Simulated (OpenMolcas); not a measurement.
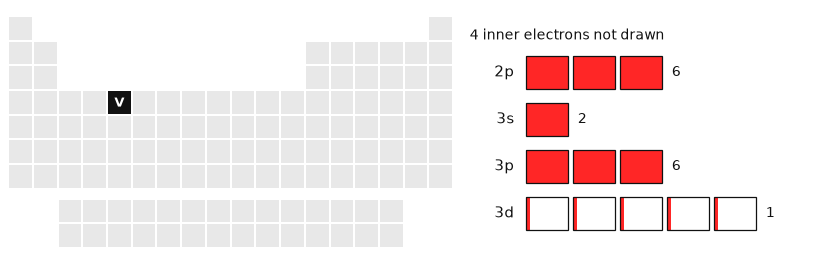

*Left, the place of vanadium in the periodic table; right, the outer shells of the leading configuration of the lowest level: a box for each of the 2l + 1 orbitals, shaded by the share of the shell that is filled, with the electron count at the right.*

## Multiconfigurational calculation for V⁴⁺

- system: V⁴⁺, among 2 point charges of −1.5 e at 2.04 Å, linear (D∞h), whose field is part of the energies.
- method: state-averaged CASSCF, active space 1 electron in the shell 3d, basis ANO-RCC-VDZP, DKH2 scalar Hamiltonian, spin-orbit coupling by RASSI with atomic mean-field integrals (OpenMolcas)

The input:
```
&GATEWAY
Coord
1

V 0.0 0.0 0.0
Basis=ANO-RCC-VDZP
Group=XYZ
NoMove
AngMom=0.0 0.0 0.0
AMFI
XField
1 Angstrom 0
0.000000 0.000000 2.040000 -1.500000
&SEWARD
&RASSCF
FileOrb=start.orb
Symmetry=1
Spin=2
nActEl=1 0 0
Inactive=3 6
Ras2=5 0
CIRoot=5 5 1
SDav=5
CIMx=300
Iter=120 100
PrWF=0.3
OrbListing=Nothing
MaxOrb=0
>>> COPY $Project.JobIph JOB001
&RASSI
NrOfJobIphs=1 5
1 2 3 4 5
IphNames
JOB001
EJob
SpinOrbit
DIPRint=1.0
SOCoupling=1000.0
Subsets=2
Property=9
'ANGMOM' 1 'ANGMOM' 2 'ANGMOM' 3 'MLTPL  1' 1 'MLTPL  1' 2 'MLTPL  1' 3
'AMFI' 1 'AMFI' 2 'AMFI' 3
SOProperty=3
'ANGMOM' 1 'ANGMOM' 2 'ANGMOM' 3
```

The file start.orb holds starting orbitals from an earlier step. A driver script formed the levels outside the program, from RASSI's spin-orbit matrix and the active-space energies, averaged over the components of each term or state.

The program's output (extracts):
```
--- SEWARD ---
Basis set label: V.ANO-RCC...5S4P2D1F.

      Electronic valence basis set:
      ------------------
      Associated Effective Charge  23.000000 au
      Associated Actual Charge     23.000000 au
      Nuclear Model: Point charge

      Shell  nPrim  nBasis  Cartesian Spherical Contaminant
         s      21       5        X
         p      15       4        X
         d      10       2                 X
         f       6       1                 X
                  Relativistic Douglas-Kroll-Hess integrals:
                    - DKH order of Hamiltonian: 2
                    - DKH order of Properties : 0
                  Atomic mean-field integrals
--- RASSCF ---
Wave function specifications:
      -----------------------------

      Number of closed shell electrons          18
      Number of electrons in active shells       1
      Max number of holes in RAS1 space          0
      Max nr of electrons in RAS3 space          0
      Number of inactive orbitals                9
      Number of active orbitals                  5
      Number of secondary orbitals              20
      Spin quantum number                      0.5
      State symmetry                             1
Orbital specifications:
      -----------------------

      Symmetry species                           1   2
                                                ag  au
      Frozen orbitals                            0   0
      Inactive orbitals                          3   6
      Active orbitals                            5   0
      RAS1 orbitals                              0   0
      RAS2 orbitals                              5   0
      RAS3 orbitals                              0   0
      Secondary orbitals                         7  13
      Deleted orbitals                           0   0
      Number of basis functions                 15  19
      Number of CSFs                             5
      Number of root(s) required                 5
      Iter CI   SX   CI       RASSCF       Energy    max ROT     max BLB   max BLB  Level Ln srch  Step   QN
          iter iter root      energy       change     param      element    value   shift minimum  type update
 Nr of preliminary CI iterations:   1
        1   1    8    0  -947.52097666    0.00E+00   3.39E-01*   6  12 2 -5.61E-01*  0.00   0.00    SX    NO
        2   1    7    0  -947.79595566   -2.75E-01*  6.46E-02    4  10 2  8.63E-02*  0.00   0.00    SX    NO
        3   1    6    0  -947.79973332   -3.78E-03*  3.33E-02    6  12 2 -1.54E-02*  0.00   0.00    SX    NO
        4   1    6    0  -947.80021289   -4.80E-04*  1.70E-02    4  10 2  5.94E-03*  0.00   0.00    SX    NO
        5   1    6    0  -947.80028915   -7.63E-05* -9.03E-03    6  12 2 -2.45E-03*  0.00   0.66    QN   YES
        6   1    5    0  -947.80031580   -2.67E-05* -1.84E-03    6  12 2 -2.38E-04*  0.00   0.99    QN   YES
        7   1    5    0  -947.80031607   -2.71E-07*  6.69E-04    5  11 2  1.60E-04*  0.00   0.62    QN   YES
        8   1    4    0  -947.80031624   -1.67E-07* -2.10E-05    6  10 1  3.08E-06   0.00   1.00    QN   YES
        9   1    4    0  -947.80031624   -4.74E-11   8.36E-06    6  10 1 -1.91E-06   0.00   0.66    QN   YES
      Convergence after  9 iterations
       10   1    4    0  -947.80031624   -1.90E-11   8.36E-06    6  12 2 -2.34E-07   0.00   0.66    QN   YES
      Natural orbitals and occupation numbers for root  1
      sym 1:   1.000000   0.000000   0.000000   0.000000  -0.000000
      Natural orbitals and occupation numbers for root  2
      sym 1:   0.000000   0.000000   0.000000   0.000000   1.000000
      Natural orbitals and occupation numbers for root  3
      sym 1:   0.000000   1.000000   0.000000  -0.000000  -0.000000
::    RASSCF root number  1 Total energy:   -947.81937695
::    RASSCF root number  2 Total energy:   -947.81937695
::    RASSCF root number  3 Total energy:   -947.79285476
::    RASSCF root number  4 Total energy:   -947.79285476
::    RASSCF root number  5 Total energy:   -947.77711777
--- RASSI ---
SPIN-FREE ENERGIES:
  (Shifted by EMIN (a.u.) =       -947.8193769533)

 SF State       Relative EMIN(au)   Rel lowest level(eV)    D:o, cm**(-1)      L_eff

     1             0.0000000000        0.0000000000              0.0000         2.0
     2             0.0000000000        0.0000000000              0.0000         2.0
     3             0.0265221925        0.7217056233           5820.9484         2.0
     4             0.0265221925        0.7217056233           5820.9484         2.0
     5             0.0422591797        1.1499308619           9274.8179         2.0
     Dipole printing threshold changed to   1.00000000E+00
Eigenvalues of complex Hamiltonian:
   -----------------------------------
  (Shifted by EMIN (a.u.) =       -947.8193769533)

 SO State       Relative EMIN(au)   Rel lowest level(eV)    D:o, cm**(-1)     J-value

     1            -0.0011060570        0.0000000000              0.0000         1.1
     2            -0.0011060570        0.0000000000              0.0000         1.1
     3             0.0010651848        0.0590824999            476.5325         1.2
     4             0.0010651848        0.0590824999            476.5325         1.2
     5             0.0258739624        0.7341637282           5921.4298         1.8
     6             0.0258739624        0.7341637282           5921.4298         1.8
     7             0.0271034943        0.7676209947           6191.2809         1.9
     8             0.0271034943        0.7676209947           6191.2809         1.9
     9             0.0423669801        1.1829616041           9541.2288         2.2
    10             0.0423669801        1.1829616041           9541.2288         2.2
Weights of the five most important spin-orbit-free states for each spin-orbit state.

 SO State  Total energy (au)           Spin-free states, spin, and weights
 -------------------------------------------------------------------------------------------------------
    1        -0.001106       2 0.5  0.4993    1 0.5  0.4993    4 0.5  0.0007    3 0.5  0.0007    5 0.5  0.0000
    2        -0.001106       2 0.5  0.4993    1 0.5  0.4993    4 0.5  0.0007    3 0.5  0.0007    5 0.5  0.0000
    3         0.001065       2 0.5  0.5000    1 0.5  0.5000    5 0.5  0.0000    4 0.5  0.0000    3 0.5  0.0000
    4         0.001065       2 0.5  0.5000    1 0.5  0.5000    5 0.5  0.0000    4 0.5  0.0000    3 0.5  0.0000
    5         0.025874       3 0.5  0.4967    4 0.5  0.4967    5 0.5  0.0065    2 0.5  0.0000    1 0.5  0.0000
    6         0.025874       3 0.5  0.4967    4 0.5  0.4967    5 0.5  0.0065    2 0.5  0.0000    1 0.5  0.0000
    7         0.027103       4 0.5  0.4993    3 0.5  0.4993    2 0.5  0.0007    1 0.5  0.0007    5 0.5  0.0000
    8         0.027103       4 0.5  0.4993    3 0.5  0.4993    2 0.5  0.0007    1 0.5  0.0007    5 0.5  0.0000
    9         0.042367       5 0.5  0.9935    4 0.5  0.0033    3 0.5  0.0033    2 0.5  0.0000    1 0.5  0.0000
   10         0.042367       5 0.5  0.9935    4 0.5  0.0033    3 0.5  0.0033    2 0.5  0.0000    1 0.5  0.0000
 -------------------------------------------------------------------------------------------------------
```

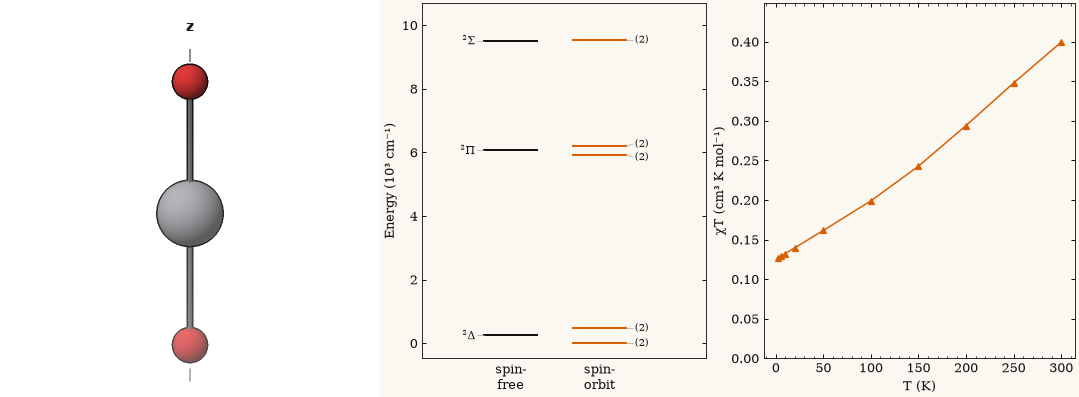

*V⁴⁺ (3d) among 2 point charges of −1.5 e at 2.04 Å, arranged as: linear (D∞h), with its levels and susceptibility. Labels give the representation in O, Td, D4 or D3 as the site allows (double group for half-integer spin) where it could be assigned and, in brackets, the degeneracy; spin-free states, where drawn, share the zero of the spin-orbit levels. Powder susceptibility by Van Vleck's formula.*

The ground level is a Kramers doublet, 100 % from states of spin multiplicity 2. Its principal g values are 0.00, 0.00 and 2.00, easy-axis. The next level lies at 477 cm⁻¹. The lowest spin-free state is ²Δ, from the free-ion D term; of the same spin there follow at 5,820 cm⁻¹ (²Π) and 9,270 cm⁻¹ (²Σ) above it. χT is 0.127 cm³ K mol⁻¹ at 2 K and 0.399 at 300 K, an effective moment of 1.79 μB.

Key numbers:

- outcome: converged
- energy of the lowest spin-free term: −947.81938 hartree
- energy of the lowest spin-orbit level: −947.82048 hartree
- largest spread among components of a term: 0.0 cm⁻¹
- hardware: 1 CPU thread, shared host
- wall time: 1.2 s

Remarks:

Limits: point charges lack covalency, field too small at true ligand charges.
